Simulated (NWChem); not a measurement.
# C2H3F (SMILES C=CF) at TPSSh/6-31G(d) (spherical functions)

Aim: the vertical ionisation energy of C2H3F at TPSSh/6-31G* (spherical functions), from 2 runs. 

The calculation is run with NWChem 7.3.0.

**What was measured.**

NIST CCCBDB quotes, for the gas: dipole moment 1.43 D.

The runs below are set against these values where they give the same quantity.

### 1 The molecule

C2H3F: 6 atoms, total charge 0, spin state singlet. As SMILES, `C=CF`. The coordinates come from a PBE0-D4/def2-TZVP relaxation.

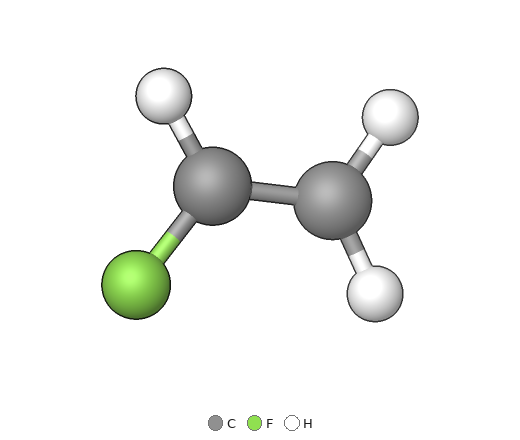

The structure, seen from a chosen angle (carbon grey, fluorine green, hydrogen white).

### 2 A single-point energy at TPSSh/6-31G(d) (spherical functions)

mymol.nw reads:

```
start mymol
title "C2H3F"
memory 2200 mb
geometry noautosym nocenter noautoz
   C       -0.536200       0.076400      -0.442800
   C        0.490000      -0.016300       0.376600
   F        0.966200      -1.192400       0.795500
   H       -1.043900      -0.803300      -0.816600
   H       -0.880200       1.054100      -0.749700
   H        1.046100       0.817400       0.790700
end
basis spherical bse
   * library 6-31G*
end
dft
   xc xctpssh
   grid fine
   convergence energy 1e-08
   iterations 100
   mulliken
   noprint "final vectors analysis"
end
task dft
```

On the command line:

```
nwchem mymol.nw > mymol.out
```

What it wrote:

```text
[...]
          Wavefunction type:  closed shell.
          No. of atoms     :     6
          No. of electrons :    24
[...]
          Charge           :     0
          Spin multiplicity:     1
[...]
          AO basis - number of functions:    48
[...]
              XC Information
              --------------
                  TPSS hybrid Method XC Functional
                     Hartree-Fock (Exact) Exchange  0.100
                  TPSS metaGGA Exchange Functional  0.900
             TPSS03 metaGGA Correlation Functional  1.000
[...]
 d= 0,ls=0.0,diis     1   -177.7683053960 -2.46D+02  1.68D-02  3.99D-01     0.5
[...]
 d= 0,ls=0.0,diis     8   -177.8193600837 -5.22D-09  5.72D-06  1.35D-07     3.1
         Total DFT energy =     -177.819360083712
      One electron energy =     -377.740231876260
           Coulomb energy =      154.570030163040
    Exchange-Corr. energy =      -22.442461100219
 Nuclear repulsion energy =       67.793302729728
[...]
      Total Density - Mulliken Population Analysis
     ---------------------------------------------
    Atom       Charge   Shell Charges
 -----------   ------   -------------------------------------------------------
    1 C    6     6.43   2.00  0.68  2.08  0.61  1.04  0.03
    2 C    6     5.79   2.00  0.69  1.96  0.44  0.63  0.07
    3 F    9     9.29   2.00  0.94  3.30  1.03  2.01  0.02
    4 H    1     0.82   0.53  0.29
    5 H    1     0.83   0.53  0.30
    6 H    1     0.84   0.54  0.30
[...]
```

It took 3.9 s on 1 thread of Intel Xeon 6975P-C (Granite Rapids), shared host; peak memory 0.11 GiB.

### 3 The doublet cation at the same level

a.xyz reads:

```xyz
6
C2H3F
C     -0.536200     0.076400    -0.442800
C      0.490000    -0.016300     0.376600
F      0.966200    -1.192400     0.795500
H     -1.043900    -0.803300    -0.816600
H     -0.880200     1.054100    -0.749700
H      1.046100     0.817400     0.790700
```

a.nw reads:

```
start a
title "C2H3F"
memory stack 880 mb heap 220 mb global 1100 mb
charge 1

geometry noautosym nocenter noautoz
   load format xyz a.xyz
end

basis "ao basis" spherical bse
   * library 6-31G*
end

dft
   xc xctpssh
   mult 2
   grid fine
   convergence energy 1e-08
   maxiter 100
   mulliken
   noprint "final vectors analysis"
end

task dft energy
```

On the command line:

```
nwchem a.nw > a.out
```

What it wrote:

```text
[...]
          Wavefunction type:  spin polarized.
          No. of atoms     :     6
          No. of electrons :    23
[...]
          Charge           :     1
          Spin multiplicity:     2
[...]
          AO basis - number of functions:    48
[...]
              XC Information
              --------------
                  TPSS hybrid Method XC Functional
                     Hartree-Fock (Exact) Exchange  0.100
                  TPSS metaGGA Exchange Functional  0.900
             TPSS03 metaGGA Correlation Functional  1.000
[...]
 d= 0,ls=0.0,diis     1   -177.2920304383 -2.45D+02  2.62D-02  3.99D-01     0.7
[...]
 d= 0,ls=0.5,diis    80   -177.4501889839 -7.34D-09  9.40D-09  5.94D-10    48.8
[...]
         Total DFT energy =     -177.450188988207
      One electron energy =     -370.036989574682
           Coulomb energy =      146.888892457586
    Exchange-Corr. energy =      -22.095394600840
 Nuclear repulsion energy =       67.793302729728
[...]
      Total Density - Mulliken Population Analysis
     ---------------------------------------------
    Atom       Charge   Shell Charges
 -----------   ------   -------------------------------------------------------
    1 C    6     6.23   2.00  0.74  2.01  0.66  0.80  0.03
    2 C    6     5.63   2.00  0.74  1.89  0.46  0.46  0.07
    3 F    9     9.12   2.00  0.96  3.25  1.02  1.86  0.02
    4 H    1     0.67   0.51  0.16
    5 H    1     0.67   0.51  0.16
    6 H    1     0.68   0.52  0.17
[...]
      <S2> =      0.7526 (Exact =     0.7500)
[...]
```

Wall time 50 s (1 thread of Intel Xeon 6975P-C (Granite Rapids), shared host); peak memory 0.11 GiB.

### 4 Outcome

Level: TPSSh/6-31G* (spherical functions).

| quantity | value |
| --- | --- |
| singlet C2H3F: total energy | -177.81936 Eh |
| singlet C2H3F: dipole moment | 1.17 D |
| doublet cation: total energy | -177.45019 Eh |
| doublet cation: ⟨S²⟩ | 0.753 |
| vertical ionisation energy (to the doublet cation) | 10.046 eV |

The vertical ionisation energy comes to 10.05 eV (969 kJ/mol). Mulliken charges (singlet C2H3F) run from -0.43 on C1 to +0.21 on C2. At TPSSh/6-31G*: The measured dipole moment is 1.43 D (NIST CCCBDB); the computed value is 0.26 D (18 %) too low. Mulliken charges (doublet cation) run from -0.23 on C1 to +0.37 on C2; they depend strongly on the basis.
